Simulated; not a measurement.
# How the atoms sit in CaMg₂

CaMg₂ (space group P6₃/mmc, No. 194), a = 6.196 Å and c = 9.954 Å. The picture shows the structure after relaxing cell and atoms with PBEsol.

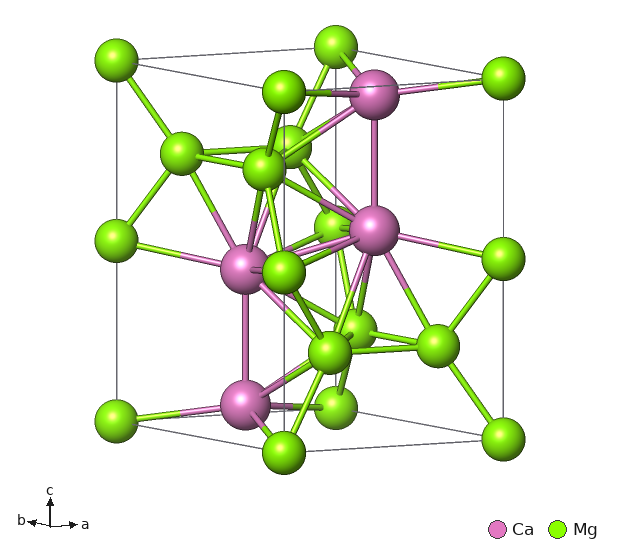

Thin lines mark the conventional cell.

Each Ca has twelve Mg and four Ca neighbours, twelve at 3.57–3.63 Å and four at 3.74–3.78 Å. Around each Mg lie six Mg and six Ca, at the corners of a distorted icosahedron, 3.06–3.63 Å away.

With 4 formula units in a cell of 331.0 Å³ the density is 1.78 g/cm³. The run says nothing on whether this crystal structure is the stable one.

Cost of the run (cell relaxation, PBEsol, CaMg2, 12 atoms, k-mesh 7×7×4, cutoff 420 eV): 60 s of wall time on 4 threads of Arm Neoverse N1, shared host.
